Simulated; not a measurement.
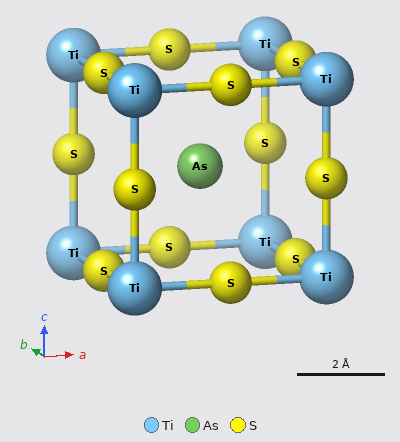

**Figure 1.** The starting structure (ball-and-stick view of the cell of the calculation, seen slightly off an axis). An atom can appear more than once, as a periodic image.

**TiAsS$_{3}$: geometry relaxation (part 1 of 2)**

The run: geometry relaxation of TiAsS$_{3}$ (Pm-3m, 5 atoms in the cell). Method and program: DFT PBE, scalar-relativistic, plane waves, PAW, no spin polarisation.

The structure was made by a generator, so it may or may not be a known phase.

Output:
```
Engine: dft, aarch64-unknown-linux-gnu
Pseudopotentials: kind: paw
Pseudopotential: Ti, paw, valence charge 12, recommended cutoff 420 eV (normal), Ti.paw
Pseudopotential: As, paw, valence charge 15, recommended cutoff 420 eV (normal), As.paw
Pseudopotential: S, paw, valence charge 6, recommended cutoff 420 eV (normal), S.paw
Functional definition: PBE
  parameter kappa = 0.804
  parameter beta = 0.06672455060314922
  exchange = pbe_x(kappa = kappa, mu = beta*pi^2/3)
  correlation = pbe_c(beta = beta)
Crystal: 5 atoms, lattice volume = 102.128 Å³
Basis set: ecut = 420 eV, 2007 PW (Γ), exchange–correlation on 64×64×64 points (8 copies of the dense FFT grid, shifted against one another)
Bands: 28, of which v1, the nominal top of the filled ones, is band 23 counted from 1 (22 counted from 0)
Symmetry: 48 space group operations
Space group: Pm-3m (ITA 221), of the structure as read, at distance tolerance 4.7e-5 Å
k-points: 35 of 512
Non-local potential: Ti, projectors of the file, l = 0: 3, l = 1: 2, l = 2: 3, l = 3: 1
Non-local potential: As, projectors of the file, l = 0: 2, l = 1: 2, l = 2: 3, l = 3: 1
Non-local potential: S, projectors of the file, l = 0: 2, l = 1: 2, l = 2: 2
PAW form: soft (Blöchl's): semilocal exchange-correlation on the pseudo side does not see the compensation charge
PAW one-centre angular grid: Ti, 590 points (default); XC on 64 Gauss nodes
PAW one-centre angular grid: As, 590 points (default); XC on 64 Gauss nodes
PAW one-centre angular grid: S, 110 points (default); XC on 64 Gauss nodes
Initial density: superposition of atomic densities (neutral atoms: chi_scale 0, normalization atom), corrected by the library's trained network
Initial wavefunctions: pseudopotential atomic-orbital guess
Functional: x = pbe(κ = 0.804, μ = 0.2195149727645171), c = pbe(β = 0.06672455060314922)
SCF iter   1: F=—  HF=-10062.391787 eV  |F-HF|=—  |Δ(HF+E_count)|=         —  Δρ=4.85e-3  dr2=3.03e-2  ethr=1.77e-3  ⟨swp⟩=5.9  Hψ=4166  notcnv=0
preconditioner: auto → Kerker (q_TF=auto, 2.380 Å⁻¹)  [metal: Δε(μ)=0.013 eV  Ē_g=6.673 eV  σ=0.100 eV  W_gap=0.08  n_scr=26 (ndim 8)  ℏωp=19.1 eV  f_vac=0.000  D(μ)=4.99/eV (n_scr^D=32)]
SCF iter   2: F=—  HF=-10062.389384 eV  |F-HF|=—  |Δ(HF+E_count)|=   2.40e-3  Δρ=2.26e-3  dr2=6.79e-3  ethr=6.74e-5  ⟨swp⟩=1.0  Hψ=1260  notcnv=0
SCF iter   3: F=—  HF=-10062.388992 eV  |F-HF|=—  |Δ(HF+E_count)|=   3.92e-4  Δρ=2.93e-4  dr2=1.44e-4  ethr=1.51e-5  ⟨swp⟩=1.1  Hψ=971  notcnv=0
SCF iter   4: F=—  HF=-10062.389005 eV  |F-HF|=—  |Δ(HF+E_count)|=   1.27e-5  Δρ=1.08e-4  dr2=1.02e-5  ethr=3.20e-7  ⟨swp⟩=2.0  Hψ=1611  notcnv=0
SCF iter   5: F=—  HF=-10062.389260 eV  |F-HF|=—  |Δ(HF+E_count)|=   2.55e-4  Δρ=4.07e-5  dr2=1.56e-6  ethr=2.27e-8  ⟨swp⟩=2.0  Hψ=1687  notcnv=0
SCF iter   6: F=—  HF=-10062.389260 eV  |F-HF|=—  |Δ(HF+E_count)|=   5.00e-7  Δρ=1.18e-5  dr2=2.05e-7  ethr=3.46e-9  ⟨swp⟩=2.0  Hψ=1634  notcnv=0
SCF iter   7: F=-10062.389261 eV  HF=-10062.389261 eV  |F-HF|=6.04e-9  |Δ(HF+E_count)|=   1.61e-7  Δρ=3.05e-6  dr2=1.49e-8  ethr=2.22e-10  ⟨swp⟩=9.3  Hψ=5724  notcnv=0
SCF 1 converged in 7 iterations: F = -10062.389261 eV  dr2 = 1.49e-8
  greatest PAW one-centre occupation: 0.999 electrons in one spin orbital (limit 2), on the As atom at site 1 (counted from 0), in its partial waves of l = 2
relax step   1: F+E_penalty+E_count = -10062.38926060 eV  Δ(F+E_penalty+E_count) = +0.000e0 eV  max|allowed force component| = 4.904e-30 eV/Å  Δτ_max = 0.0000 Å  P = +0.455 GPa  Ω = 102.128 Å³  (7 SCF iters, dr2 threshold 1.00e-7 eV, accepted)
Crystal: 5 atoms, lattice volume = 102.625 Å³
Initial density: handed on by an earlier stage of this run
Initial wavefunctions: those handed on with the density
iter 1 solved again at ethr=7.79e-6 eV; its pass at ethr=3.10e-3 eV (dr2=3.51e-3 eV) is discarded
SCF iter   1: F=—  HF=-10062.390124 eV  |F-HF|=—  |Δ(HF+E_count)|=         —  Δρ=1.10e-3  dr2=3.34e-3  ethr=7.79e-6  ⟨swp⟩=1.0  Hψ=4346  notcnv=0
preconditioner: auto → Kerker (q_TF=auto, 2.378 Å⁻¹)  [metal: Δε(μ)=0.002 eV  Ē_g=6.645 eV  σ=0.100 eV  W_gap=0.01  n_scr=26 (ndim 8)  ℏωp=19.0 eV  f_vac=0.000  D(μ)=5.15/eV (n_scr^D=56)]
SCF iter   2: F=—  HF=-10062.389888 eV  |F-HF|=—  |Δ(HF+E_count)|=   2.36e-4  Δρ=5.32e-4  dr2=9.42e-4  ethr=7.42e-6  ⟨swp⟩=1.0  Hψ=980  notcnv=0
SCF iter   3: F=—  HF=-10062.389783 eV  |F-HF|=—  |Δ(HF+E_count)|=   1.05e-4  Δρ=7.76e-5  dr2=1.48e-5  ethr=2.09e-6  ⟨swp⟩=1.1  Hψ=989  notcnv=0
SCF iter   4: F=—  HF=-10062.390036 eV  |F-HF|=—  |Δ(HF+E_count)|=   2.53e-4  Δρ=2.63e-5  dr2=9.15e-7  ethr=3.29e-8  ⟨swp⟩=2.4  Hψ=1397  notcnv=0
iter 5 did not close the SCF: its close was put off for the readings that it lacked (scf_convergence_deferred on its scf_iter line)
SCF iter   5: F=-10062.390036 eV  HF=-10062.390036 eV  |F-HF|=5.76e-8  |Δ(HF+E_count)|=   1.15e-7  Δρ=7.95e-6  dr2=1.11e-7  ethr=2.03e-9  ⟨swp⟩=2.0  Hψ=1719  notcnv=0
SCF iter   6: F=-10062.390036 eV  HF=-10062.390036 eV  |F-HF|=4.60e-9  |Δ(HF+E_count)|=   1.01e-8  Δρ=4.42e-6  dr2=3.13e-8  ethr=2.48e-10  ⟨swp⟩=5.8  Hψ=5917  notcnv=0
SCF 2 converged in 6 iterations: F = -10062.390036 eV  dr2 = 3.13e-8
relax step   2: F+E_penalty+E_count = -10062.39003572 eV  Δ(F+E_penalty+E_count) = -7.751e-4 eV  max|allowed force component| = 1.026e-30 eV/Å  Δτ_max = 0.0000 Å  P = +0.068 GPa  Ω = 102.625 Å³  energy of the carried Pulay correction = -3.320e-5 eV  (6 SCF iters, dr2 threshold 5.00e-7 eV, accepted)
Crystal: 5 atoms, lattice volume = 102.713 Å³
iter 1 solved again at ethr=2.44e-7 eV; its pass at ethr=3.10e-3 eV (dr2=1.10e-4 eV) is discarded
SCF iter   1: F=—  HF=-10062.389811 eV  |F-HF|=—  |Δ(HF+E_count)|=         —  Δρ=1.96e-4  dr2=1.05e-4  ethr=2.44e-7  ⟨swp⟩=1.0  Hψ=4287  notcnv=0
preconditioner: auto → Kerker (q_TF=auto, 2.378 Å⁻¹)  [metal: Δε(μ)=0.002 eV  Ē_g=6.636 eV  σ=0.100 eV  W_gap=0.01  n_scr=26 (ndim 8)  ℏωp=19.0 eV  f_vac=0.000  D(μ)=5.18/eV (n_scr^D=56)]
SCF iter   2: F=—  HF=-10062.389808 eV  |F-HF|=—  |Δ(HF+E_count)|=   3.25e-6  Δρ=9.42e-5  dr2=2.97e-5  ethr=2.33e-7  ⟨swp⟩=1.0  Hψ=980  notcnv=0
SCF iter   3: F=—  HF=-10062.390051 eV  |F-HF|=—  |Δ(HF+E_count)|=   2.43e-4  Δρ=1.47e-5  dr2=5.05e-7  ethr=6.59e-8  ⟨swp⟩=1.3  Hψ=999  notcnv=0
SCF iter   4: F=—  HF=-10062.390049 eV  |F-HF|=—  |Δ(HF+E_count)|=   2.65e-6  Δρ=4.43e-6  dr2=2.62e-8  ethr=1.12e-9  ⟨swp⟩=2.3  Hψ=1429  notcnv=0
iter 5 did not close the SCF: its close was put off for the readings that it lacked (scf_convergence_deferred on its scf_iter line)
SCF iter   5: F=-10062.390049 eV  HF=-10062.390049 eV  |F-HF|=5.48e-10  |Δ(HF+E_count)|=   8.20e-9  Δρ=1.19e-6  dr2=2.90e-9  ethr=5.83e-11  ⟨swp⟩=2.8  Hψ=1778  notcnv=0
SCF iter   6: F=-10062.390049 eV  HF=-10062.390049 eV  |F-HF|=1.12e-9  |Δ(HF+E_count)|=   2.06e-9  Δρ=5.46e-7  dr2=6.00e-10  ethr=6.45e-12  ⟨swp⟩=4.5  Hψ=5138  notcnv=0
SCF 3 converged in 6 iterations: F = -10062.390049 eV  dr2 = 6.00e-10
relax step   3: F+E_penalty+E_count = -10062.39004871 eV  Δ(F+E_penalty+E_count) = -1.299e-5 eV  max|allowed force component| = 1.486e-30 eV/Å  Δτ_max = 0.0000 Å  P = +0.000 GPa  Ω = 102.713 Å³  energy of the carried Pulay correction = -3.908e-5 eV  (6 SCF iters, dr2 threshold 1.17e-8 eV, accepted)
Initial wavefunctions: pseudopotential atomic-orbital guess (no wavefunctions were taken with the density)
iter 1 solved again at ethr=1.67e-7 eV; its pass at ethr=3.10e-3 eV (dr2=7.51e-5 eV) is discarded
SCF iter   1: F=—  HF=-10062.389839 eV  |F-HF|=—  |Δ(HF+E_count)|=         —  Δρ=5.79e-6  dr2=1.93e-8  ethr=1.67e-7  ⟨swp⟩=3.0  Hψ=6510  notcnv=0
eigensolver tolerance schedule: the retry pair's looser diagonalisation over-reported the residual by 3902.33 of it (diagonalisation noise at 0.27 of the residual, at the tolerance the schedule requests for it); recorded, not acted on — ethr = c·dr2/N_el stays at c = 1.0e-1
preconditioner: auto → Kerker (q_TF=auto, 2.378 Å⁻¹)  [metal: Δε(μ)=0.002 eV  Ē_g=6.635 eV  σ=0.100 eV  W_gap=0.01  n_scr=26 (ndim 8)  ℏωp=19.0 eV  f_vac=0.000  D(μ)=5.18/eV (n_scr^D=56)]
SCF iter   2: F=—  HF=-10062.390087 eV  |F-HF|=—  |Δ(HF+E_count)|=   2.48e-4  Δρ=2.62e-6  dr2=4.27e-9  ethr=4.28e-11  ⟨swp⟩=3.1  Hψ=2143  notcnv=0
SCF iter   3: F=—  HF=-10062.390087 eV  |F-HF|=—  |Δ(HF+E_count)|=   1.67e-9  Δρ=1.47e-6  dr2=1.10e-9  ethr=9.48e-12  ⟨swp⟩=1.0  Hψ=980  notcnv=0
iter 4 did not close the SCF: its close was put off for the readings that it lacked (scf_convergence_deferred on its scf_iter line)
SCF iter   4: F=-10062.390087 eV  HF=-10062.390087 eV  |F-HF|=0.00e0  |Δ(HF+E_count)|=  8.60e-10  Δρ=1.68e-7  dr2=2.78e-11  ethr=2.44e-12  ⟨swp⟩=2.0  Hψ=1336  notcnv=0
iter 5 did not close the SCF: its close was put off for the readings that it lacked (scf_convergence_deferred on its scf_iter line)
SCF iter   5: F=-10062.390087 eV  HF=-10062.390087 eV  |F-HF|=3.64e-12  |Δ(HF+E_count)|=  7.28e-12  Δρ=5.40e-8  dr2=3.29e-12  ethr=1.00e-12  ⟨swp⟩=1.0  Hψ=980  notcnv=0
iter 6 did not close the SCF: its close was put off for the readings that it lacked (scf_convergence_deferred on its scf_iter line)
SCF iter   6: F=-10062.390087 eV  HF=-10062.390087 eV  |F-HF|=3.64e-12  |Δ(HF+E_count)|=  3.64e-12  Δρ=2.43e-8  dr2=8.16e-13  ethr=1.00e-12  ⟨swp⟩=1.0  Hψ=980  notcnv=0
iter 7 did not close the SCF: its close was put off for the readings that it lacked (scf_convergence_deferred on its scf_iter line)
SCF iter   7: F=-10062.390087 eV  HF=-10062.390087 eV  |F-HF|=0.00e0  |Δ(HF+E_count)|=    0.00e0  Δρ=5.95e-9  dr2=7.41e-14  ethr=1.00e-12  ⟨swp⟩=1.0  Hψ=980  notcnv=0
SCF iter   8: F=-10062.390087 eV  HF=-10062.390087 eV  |F-HF|=1.82e-12  |Δ(HF+E_count)|=  1.82e-12  Δρ=2.04e-9  dr2=5.38e-15  ethr=1.00e-12  ⟨swp⟩=2.9  Hψ=2920  notcnv=0
SCF 4 converged in 8 iterations: F = -10062.390087 eV  dr2 = 5.38e-15
relax step   4: F+E_penalty+E_count = -10062.39008680 eV  Δ(F+E_penalty+E_count) = -3.809e-5 eV  max|allowed force component| = 8.283e-31 eV/Å  Δτ_max = 0.0000 Å  P = +0.000 GPa  Ω = 102.713 Å³  stress off target by 3.40e-4 GPa  SCF on the basis re-selected at this cell (its energy is not comparable with the rows above)  (8 SCF iters)
```

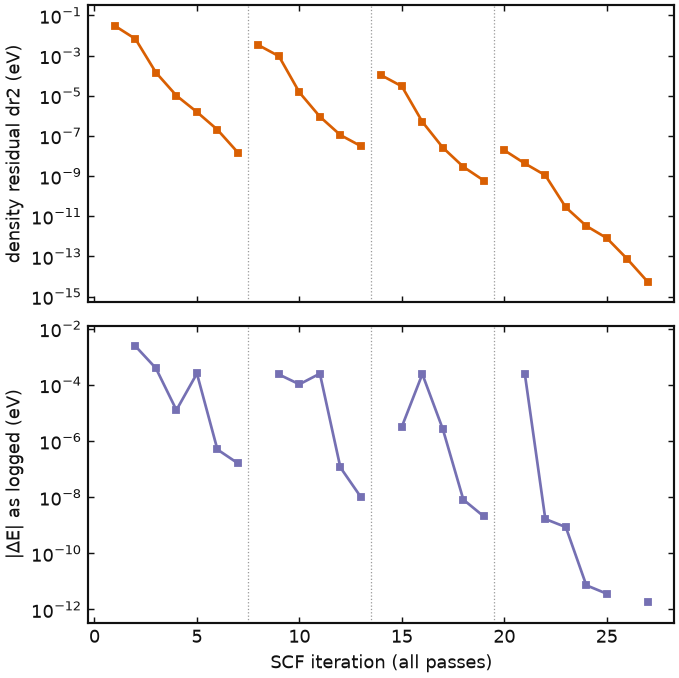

**Figure 2.** Convergence of the self-consistent field: density residual dr2 and size of the energy change against the SCF iteration. The dotted lines part the SCF passes of the relaxation: geometry steps, rejected trials and re-solves on a re-selected basis. The passes take 7, 6, 6 and 8 iterations.

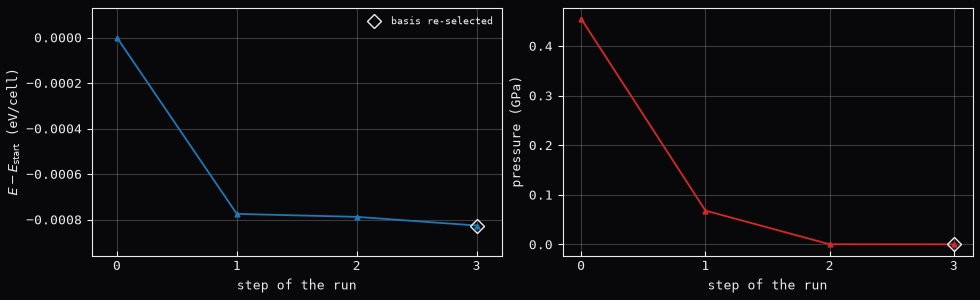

**Figure 3.** Progress of the relaxation, step by step (the first geometry is step 0 here and step 1 in the log). No atom moves by more than 0.005 Å relative to the cell. Cell: a = b = c 4.674 → 4.683 Å (+0.2 %). Volume +0.6 %. Among the contacts that change: Ti1–S3 2.337 → 2.342 Å. The space group stays Pm-3m (No. 221). After 2 geometry steps the energy has fallen by 0.8 meV per cell of the calculation. All forces vanish by symmetry, so only the cell relaxes. Pressure: 0.45 GPa at the start and 0.00 GPa at the end. A last SCF at the same geometry on a re-selected plane-wave basis shifts the energy by next to nothing (0.0 meV per cell of the calculation). (Atoms are counted from 1 in the order of the input.)

```
basis re-selected at this cell: Δ(F+E_penalty+E_count) = -3.809e-5 eV, ΔP = -0.000 GPa vs the last step (what re-selecting the basis moved, of the pressure what is left beyond the Pulay correction that the steps carried, after the strain that the cell walked since its last selection, with what the two solves' SCF thresholds leave and, on support functions, any second-order correction that the steps lacked; it is no measure of the basis error at this ecutwfc). This SCF's stress stands 3.40e-4 GPa from its target on what of the cell is left free (relax.cell.stress_tol is 5.00e-2 GPa) and its largest allowed force component is 8.28e-31 eV/Å (relax.f_tol is 1.00e-2 eV/Å): within both
SCF converged after 8 iterations
Free energy (F): -10062.390087 eV
Harris-Foulkes:  -10062.390087 eV  (|F-HF|=1.82e-12)
Internal energy: -10062.364184 eV  (E = F + TS)
E sigma→0 (E₀):  -10062.377135 eV
Entropy (-TS):   -0.025903 eV (-5.181 meV/atom)
Fermi energy:    7.484467 eV
```

Time and hardware: the PBE cell relaxation behind this (5 atoms in its input) took 27 s of wall time on one thread of Arm Neoverse V1, with a peak memory of 0.41 GiB. Command: `dft run input.yaml --threads 1 --pin off --max-ram 2560MiB --backend cpu --events-out ev --progress --plain --runs-dir out`. The host was shared, so the time is rough. The program was a development build.
